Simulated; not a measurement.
# LaFeO3 (Pm-3m): phonons and vibrational spectra

Wanted: phonon frequencies of LaFeO3 (Pm-3m) and what follows from them.

Method: DFT PBEsol, scalar-relativistic, plane waves, PAW.

The database entry behind the starting cell is an old determination (1943), so it need not match the best structure at ambient conditions.

### Step 1. The starting structure

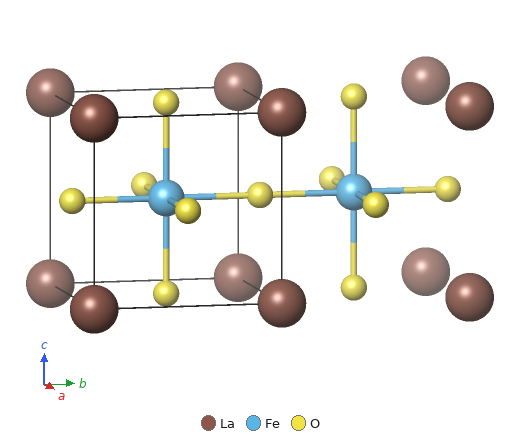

The cell as given, slightly off an axis (lanthanum brown, iron blue, oxygen yellow). 1×2×1 cells are drawn. Some periodic images of atoms are drawn too.

### Step 2. Rough relaxation

The start is far from rest, so a relaxation with loose tolerances brings it close first.

File input.yaml:

```yaml
crystal:
  lattice:
    - [3.89, 0.0, 0.0]
    - [0.0, 3.89, 0.0]
    - [0.0, 0.0, 3.89]
  atoms:
    - { symbol: La, position: [0.0, 0.0, 0.0] }
    - { symbol: Fe, position: [0.5, 0.5, 0.5], spin: 2.98 }
    - { symbol: O, position: [0.5, 0.5, 0.0] }
    - { symbol: O, position: [0.0, 0.5, 0.5] }
    - { symbol: O, position: [0.5, 0.0, 0.5] }
kpoints:
  mp_grid: { grid: [6, 6, 6] }
hamiltonian:
  xc: pbesol
scf:
  occupations: { method: gaussian, width: 0.1 }
output:
  forces: true
  stress: true
  eigenvalues: true
  populations: true
magnetization:
  spin_polarized: true
relax:
  adjacent_minimum: "off"
  f_tol: 0.05
  max_steps: 80
  cell: { stress_tol: 0.5 }
```

Run with:

```console
> dft run input.yaml --threads 4 --pin off --max-ram 7168MiB --backend cpu --events-out ev --progress --plain --runs-dir out
```

Numbers of over 12 decimals in the logs are rounded to 6 here.

The program printed:

```text
The last accepted step is kept in <dir> (removed where the run ends without a failure and the disk answers)
La: projections on atomic orbitals take those of the free atom [Kr 4d10] 4f0 5s2 5p6 5d1 6s2, of charge +0.00 (hamiltonian.pseudopotentials.projection_atoms); the dataset's partial waves leave at most 1.9e-5 of an orbital's norm unspanned inside its sphere
[...]
- { symbol: O, position: [0, 0.500000, 0.500000] }
    - { symbol: O, position: [0.500000, 0, 0.500000] }
--- Löwdin populations: 5 sites ---
  site symbol       q [e]    m [muB]
     0     La     10.1424     0.0163
     1     Fe     14.8139     2.6251
     2      O      6.6299     0.1390
     3      O      6.6299     0.1390
     4      O      6.6299     0.1390
  spilling = 0.003421 (of n_electrons = 45.000000)
[key lines of the parts left out:]
SCF converged after 7 iterations
Magnetization: 3.0668 μB (24.0334 up, 20.9666 down)
Free energy (F): -12297.286564 eV
Fermi energy:    15.126013 eV
P = ⅓ Tr σ = -0.3332 GPa (-3.332 kbar)
```

Wall time 36 s (4 threads of Arm Neoverse N1, shared host); peak memory 0.42 GiB.

Step by step:

```csv
step,energy less that of the first step (eV),largest force component (eV/Å),pressure (GPa),volume (Å³)
1,0.0000,0.0000,-9.37,58.86
2,-0.1101,0.0000,-2.20,56.27
3,-0.1176,0.0000,0.50,55.52
4,-0.1172,0.0000,0.01,55.65
5*,-0.1062,0.0000,-0.33,55.65
```

Relaxation steps marked * repeat the geometry before them on a plane-wave basis chosen anew for their cell, so energy and pressure can jump there.

Forces are held to the 48 operations that the run works with; a distortion that breaks them can't arise in this run.

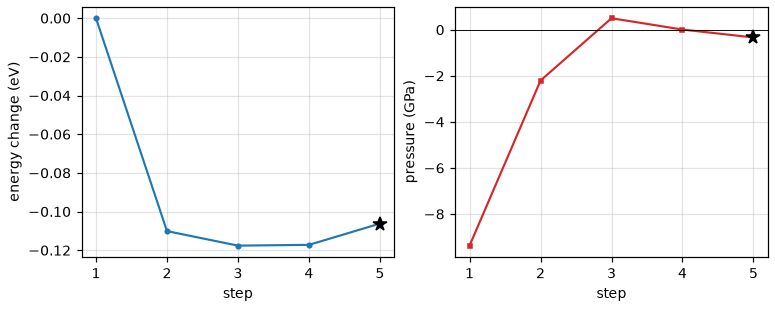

Energy and pressure along the relaxation. Stars mark steps on a basis chosen anew.

```csv
"conventional cell, symmetrised",before,after,change
a (Å),3.890,3.818,-1.9 %
b (Å),3.890,3.818,-1.9 %
c (Å),3.890,3.818,-1.9 %
volume (Å³/atom),11.77,11.13,-5.5 %
```

The relaxed structure:

```xyz
5
Lattice="3.8179 0.0000 0.0000 0.0000 3.8179 0.0000 0.0000 0.0000 3.8179" Properties=species:S:1:pos:R:3 pbc="T T T"
La    0.0000    0.0000    0.0000
Fe    1.9090    1.9090    1.9090
O     1.9090    1.9090    0.0000
O     0.0000    1.9090    1.9090
O     1.9090    0.0000    1.9090
```

Numbers from this step:

* magnetization: 3.067 μB
* absolute magnetization: 3.121 μB
* site moments: -6.35e-4, 2.505, 0.09200, 0.09200, 0.09200 μB
* pressure: -0.3332 GPa
* volume per atom: 11.13 Å³
* gap on the k-mesh: 0 eV

In this step the volume went from 11.77 to 11.13 Å³/atom.

### Step 3. Relaxation

The cell and atoms are relaxed, since residual forces and stress would shift the frequencies.

File input.yaml:

```yaml
crystal:
  lattice:
    - [3.8179181303, 0.0, 0.0]
    - [0.0, 3.8179181303, 0.0]
    - [0.0, 0.0, 3.8179181303]
  atoms:
    - { symbol: La, position: [0.0, 0.0, 0.0] }
    - { symbol: Fe, position: [0.5, 0.5, 0.5], spin: 2.76 }
    - { symbol: O, position: [0.5, 0.5, 0.0] }
    - { symbol: O, position: [0.0, 0.5, 0.5] }
    - { symbol: O, position: [0.5, 0.0, 0.5] }
kpoints:
  mp_grid: { grid: [8, 8, 8] }
hamiltonian:
  xc: pbesol
scf:
  occupations: { method: gaussian, width: 0.1 }
output:
  forces: true
  stress: true
  eigenvalues: true
  populations: true
  write_density: true
  write_potential: true
  elf: true
  volumetric_format: npy
magnetization:
  spin_polarized: true
relax:
  adjacent_minimum: "off"
  f_tol: 0.005
  max_steps: 80
  cell: { stress_tol: 0.05 }
```

The program printed:

```text
[...]
Crystal: 5 atoms, lattice volume = 55.652 Å³
Basis set: ecut = 420 eV, 1045 PW (Γ), exchange–correlation on 54×54×54 points (8 copies of the dense FFT grid, shifted against one another)
Bands: 29, of which v1, the nominal top of the filled ones, is band 23 counted from 1 (22 counted from 0)
Symmetry: 48 space group operations
[...]
k-points: 35 of 512
[...]
Starting moments: Σ|m| = 2.76 μB on 1 of 5 sites
[...]
SCF iter   1: F=—  HF=-12296.626314 eV  |F-HF|=—  |Δ(HF+E_count)|=         —  Δρ=4.42e-2 (↑4.37e-2 ↓4.42e-2)  dr2=3.00e0  dr2_m=2.08e-1  M=2.879 μB ∫|m|=3.030 μB  β_m=0.30  ethr=3.10e-3  ⟨swp⟩=3.8  Hψ=7051  notcnv=0
[...]
SCF iter  14: F=-12297.322581 eV  HF=-12297.322581 eV  |F-HF|=2.18e-11  |Δ(HF+E_count)|=  3.64e-12  Δρ=1.14e-7 (↑7.46e-8 ↓1.14e-7)  dr2=1.91e-11  dr2_m=2.75e-13  M=2.841 μB ∫|m|=2.918 μB  ethr=1.00e-12  ⟨swp⟩=4.3  Hψ=8874  notcnv=0
SCF 1 converged in 14 iterations: F = -12297.322581 eV  dr2 = 1.91e-11
[...]
relax step   1: F+E_penalty+E_count = -12297.32258064 eV  Δ(F+E_penalty+E_count) = +0.000e0 eV  max|allowed force component| = 2.415e-28 eV/Å  Δτ_max = 0.0000 Å  P = -1.788 GPa  Ω = 55.652 Å³  (14 SCF iters, accepted)
Crystal: 5 atoms, lattice volume = 55.251 Å³
[...]
SCF iter   8: F=-12297.327051 eV  HF=-12297.327051 eV  |F-HF|=3.52e-7  |Δ(HF+E_count)|=   4.59e-7  Δρ=1.69e-5 (↑9.72e-6 ↓1.69e-5)  dr2=3.88e-7  dr2_m=8.60e-9  M=2.834 μB ∫|m|=2.909 μB  ethr=7.45e-10  ⟨swp⟩=7.3  Hψ=13117  notcnv=0
SCF 2 converged in 8 iterations: F = -12297.327051 eV  dr2 = 3.88e-7
relax step   2: F+E_penalty+E_count = -12297.32705053 eV  Δ(F+E_penalty+E_count) = -4.470e-3 eV  max|allowed force component| = 4.142e-30 eV/Å  Δτ_max = 0.0000 Å  P = -0.284 GPa  Ω = 55.251 Å³  energy of the carried Pulay correction = +1.867e-3 eV  (8 SCF iters, dr2 threshold 5.00e-7 eV, accepted)
Crystal: 5 atoms, lattice volume = 55.176 Å³
[...]
SCF iter   6: F=-12297.327469 eV  HF=-12297.327469 eV  |F-HF|=5.08e-8  |Δ(HF+E_count)|=   7.95e-8  Δρ=5.12e-6 (↑4.60e-6 ↓5.12e-6)  dr2=6.91e-8  dr2_m=1.22e-9  M=2.833 μB ∫|m|=2.908 μB  ethr=4.40e-10  ⟨swp⟩=7.3  Hψ=13165  notcnv=0
SCF 3 converged in 6 iterations: F = -12297.327469 eV  dr2 = 6.91e-8
relax step   3: F+E_penalty+E_count = -12297.32746906 eV  Δ(F+E_penalty+E_count) = -4.185e-4 eV  max|allowed force component| = 1.893e-29 eV/Å  Δτ_max = 0.0000 Å  P = +0.000 GPa  Ω = 55.176 Å³  energy of the carried Pulay correction = +2.218e-3 eV  (6 SCF iters, dr2 threshold 2.02e-7 eV, accepted)
[...]
relax step   4: F+E_penalty+E_count = -12297.32558607 eV  Δ(F+E_penalty+E_count) = +1.883e-3 eV  max|allowed force component| = 1.319e-29 eV/Å  Δτ_max = 0.0000 Å  P = -0.066 GPa  Ω = 55.176 Å³  stress off target by 6.57e-2 GPa  SCF on the basis re-selected at this cell (its energy is not comparable with the rows above)  (8 SCF iters)
[...]
relax step   5: F+E_penalty+E_count = -12297.32566981 eV  Δ(F+E_penalty+E_count) = -8.374e-5 eV  max|allowed force component| = 1.365e-29 eV/Å  Δτ_max = 0.0000 Å  P = -0.000 GPa  Ω = 55.159 Å³  energy of the carried Pulay correction = +8.017e-5 eV  (6 SCF iters, dr2 threshold 1.08e-8 eV, accepted)
[...]
SCF iter   6: F=-12297.325540 eV  HF=-12297.325540 eV  |F-HF|=4.18e-11  |Δ(HF+E_count)|=  1.27e-11  Δρ=1.92e-7 (↑9.16e-8 ↓1.92e-7)  dr2=4.74e-11  dr2_m=1.82e-12  M=2.833 μB ∫|m|=2.907 μB  ethr=1.00e-12  ⟨swp⟩=4.8  Hψ=9140  notcnv=0
SCF 6 converged in 6 iterations: F = -12297.325540 eV  dr2 = 4.74e-11
relax step   6: F+E_penalty+E_count = -12297.32553994 eV  Δ(F+E_penalty+E_count) = +1.299e-4 eV  max|allowed force component| = 2.330e-29 eV/Å  Δτ_max = 0.0000 Å  P = -0.001 GPa  Ω = 55.159 Å³  stress off target by 1.49e-3 GPa  SCF on the basis re-selected at this cell (its energy is not comparable with the rows above)  (6 SCF iters)
[...]
SCF converged after 6 iterations
Magnetization: 2.8328 μB (23.9164 up, 21.0836 down)
Absolute magnetization: 2.9123 μB (∫|ρ↑−ρ↓|, with the PAW one-centre terms)
[...]
Per-site moments (μB) at R_I (Å): [(-0.000434764, 1.110317), (2.332872, 0.785113), (0.079011, 0.785113), (0.079011, 0.785113), (0.079011, 0.785113)]
Free energy (F): -12297.325540 eV
[...]
Internal energy: -12297.321613 eV  (E = F + TS)
E sigma→0 (E₀):  -12297.323576 eV
Entropy (-TS):   -0.003927 eV (-0.785 meV/atom)
Fermi energy:    15.228575 eV
[...]
--- Stress (GPa, compression-positive) ---
       -0.001494       0.000000      -0.000000
        0.000000      -0.001494       0.000000
       -0.000000       0.000000      -0.001494
  P = ⅓ Tr σ = -0.0015 GPa (-0.015 kbar)
--- Band table (eV; the first three rows and the last of 70) ---
  k-point 0 ↑: bands = [... 19 lower, 11.6812, 12.5267, 12.5267, 12.5267, 13.1467, 13.1467, 16.2577, 16.2577, ... 2 higher]
  k-point 1 ↑: bands = [... 19 lower, 11.9262, 11.9262, 12.6578, 12.6578, 13.1518, 13.8726, 16.4881, 16.5587, ... 2 higher]
  k-point 2 ↑: bands = [... 19 lower, 11.9105, 11.9105, 13.0852, 13.0852, 13.1590, 14.6959, 16.9239, 17.1257, ... 2 higher]
  k-point 34 ↓: bands = [... 19 lower, 12.7384, 16.0879, 16.0879, 16.0879, 17.3911, 17.3911, 17.3911, 17.5838, ... 2 higher]
--- Relaxed structure (4 steps of the walk, 4 accepted, 2 SCFs on fresh bases) ---
[...]
cell:  # Å, volume = 55.1587 Å³
    - [3.806607, 0, 0]
    - [0, 3.806607, 0]
    - [0, 0, 3.806607]
  atoms:
    - { symbol: La, position: [0, 0, 0] }
    - { symbol: Fe, position: [0.5, 0.5, 0.5] }
    - { symbol: O, position: [0.5, 0.5, 0] }
    - { symbol: O, position: [0, 0.5, 0.5] }
    - { symbol: O, position: [0.5, 0, 0.5] }
--- Löwdin populations: 5 sites ---
  site symbol       q [e]    m [muB]
     0     La     10.1515     0.0168
     1     Fe     14.8472     2.4467
     2      O      6.6168     0.1210
     3      O      6.6168     0.1210
     4      O      6.6168     0.1210
  spilling = 0.003357 (of n_electrons = 45.000000)
```

The job ended after 60 s (4 threads; peak memory 0.46 GiB; 2 min of CPU time).

Step by step:

```csv
step,energy less that of the first step (eV),largest force component (eV/Å),pressure (GPa),volume (Å³)
1,0.0000,0.0000,-1.79,55.65
2,-0.0045,0.0000,-0.28,55.25
3,-0.0049,0.0000,0.00,55.18
4*,-0.0030,0.0000,-0.07,55.18
5,-0.0031,0.0000,0.00,55.16
6*,-0.0030,0.0000,0.00,55.16
```

Relaxation steps marked * repeat the geometry before them on a plane-wave basis chosen anew for their cell, so energy and pressure can jump there.

Forces are held to the 48 operations that the run works with; a distortion that breaks them can't arise in this run.

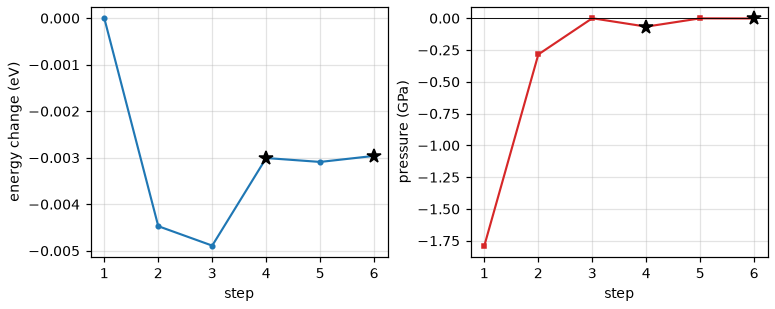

Energy and pressure along the relaxation. Stars mark steps on a basis chosen anew.

```csv
"conventional cell, symmetrised",before,after,change
a (Å),3.818,3.807,-0.3 %
b (Å),3.818,3.807,-0.3 %
c (Å),3.818,3.807,-0.3 %
volume (Å³/atom),11.13,11.03,-0.9 %
```

This step gave:

- magnetization: 2.833 μB
- absolute magnetization: 2.912 μB
- site moments: -4.35e-4, 2.333, 0.07901, 0.07901, 0.07901 μB
- pressure: -0.001494 GPa
- volume per atom: 11.03 Å³

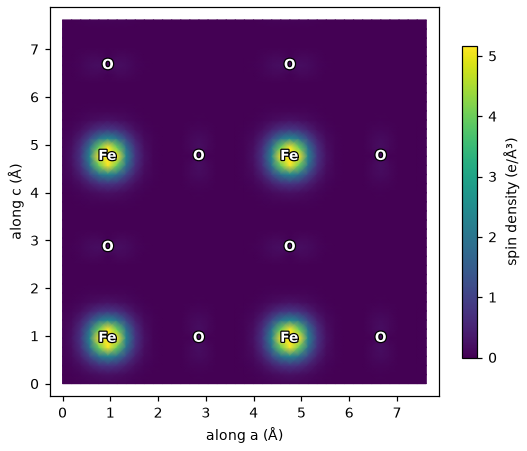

Spin density in the ac plane at fractional y = 0.500, with atoms of Fe and O within 0.2 Å of it. The map starts off the cell's origin, so that atoms lie inside it.

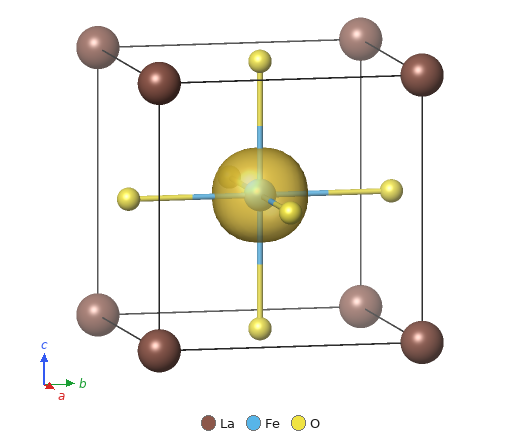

Surface of spin density = 0.43 e/Å³, which holds about 70 % of the integral of its size.

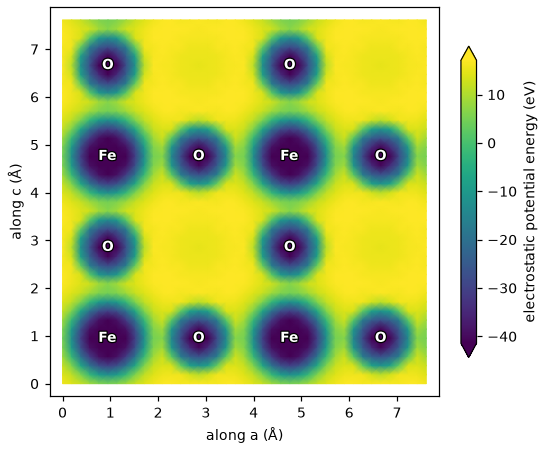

Electrostatic potential energy in the ac plane at fractional y = 0.500, with atoms of Fe and O within 0.2 Å of it. With pseudopotentials it is smooth inside the atoms' cores, unlike the true potential. The map starts off the cell's origin, so that atoms lie inside it.

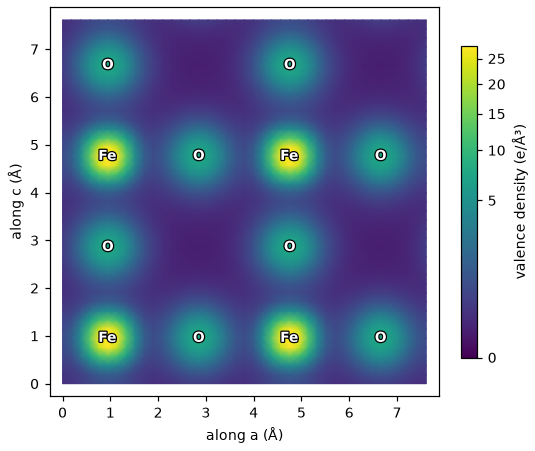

Valence density in the ac plane at fractional y = 0.500, with atoms of Fe and O within 0.2 Å of it. It is the smooth field of the valence electrons, not physical close to the nuclei. The map starts off the cell's origin, so that atoms lie inside it. The colour scale is stretched toward low values.

In this step the volume went from 11.13 to 11.03 Å³/atom.

### Step 4. Relaxing to small forces for the phonons

Phonons need a cell at rest on their own settings, so the relaxation is repeated with tight tolerances on forces and stress on the k mesh and occupations of the first response run.

File input.yaml:

```yaml
crystal:
  lattice:
    - [3.806607085, 0.0, 0.0]
    - [0.0, 3.806607085, 0.0]
    - [0.0, 0.0, 3.806607085]
  atoms:
    - { symbol: La, position: [0.0, 0.0, 0.0] }
    - { symbol: Fe, position: [0.5, 0.5, 0.5], spin: 2.57 }
    - { symbol: O, position: [0.5, 0.5, 0.0] }
    - { symbol: O, position: [0.0, 0.5, 0.5] }
    - { symbol: O, position: [0.5, 0.0, 0.5] }
kpoints:
  mp_grid: { grid: [8, 8, 8] }
hamiltonian:
  xc: pbesol
scf:
  occupations: { method: gaussian, width: 0.15 }
output:
  forces: true
  stress: true
  eigenvalues: true
  populations: true
magnetization:
  spin_polarized: true
relax:
  adjacent_minimum: "off"
  f_tol: 0.001
  max_steps: 60
  cell: { stress_tol: 0.01 }
```

The program printed:

```text
[...]
Crystal: 5 atoms, lattice volume = 55.159 Å³
Basis set: ecut = 420 eV, 1045 PW (Γ), exchange–correlation on 54×54×54 points (8 copies of the dense FFT grid, shifted against one another)
Bands: 29, of which v1, the nominal top of the filled ones, is band 23 counted from 1 (22 counted from 0)
Symmetry: 48 space group operations
[...]
- { symbol: O, position: [0, 0.500000, 0.500000] }
    - { symbol: O, position: [0.500000, 0, 0.500000] }
--- Löwdin populations: 5 sites ---
  site symbol       q [e]    m [muB]
     0     La     10.1515     0.0169
     1     Fe     14.8483     2.4369
     2      O      6.6164     0.1197
     3      O      6.6164     0.1197
     4      O      6.6164     0.1197
  spilling = 0.003354 (of n_electrons = 45.000000)
[key lines of the parts left out:]
SCF converged after 6 iterations
Magnetization: 2.8191 μB (23.9095 up, 21.0905 down)
Free energy (F): -12297.328955 eV
Fermi energy:    15.221142 eV
P = ⅓ Tr σ = -0.0073 GPa (-0.073 kbar)
```

Run time: 26 s. Hardware: 4 threads; peak memory 0.46 GiB.

Little changed from the start: no atom moved by 0.005 Å and no cell edge by 0.1 %.

This step gave:

```
magnetization          : 2.819 μB
absolute magnetization : 2.899 μB
site moments           : -4.78e-4, 2.323, 0.07799, 0.07799, 0.07799 μB
pressure               : -0.007337 GPa
```

The forces vanish by symmetry and the pressure is -0.007 GPa, within the tolerances set. The cell now holds 11.03 Å³/atom.

(Part 1 of 2 ends here.)

[Logs are printed without paths, hosts, clocks, repeated set-up lines and the standing remarks that a program may print on its own settings, such as how far it seeks lower states.]

[Hosts, paths, dates, database ids (printed as entryN), source tags and the programs' standing remarks are cut or masked in the printed files.]
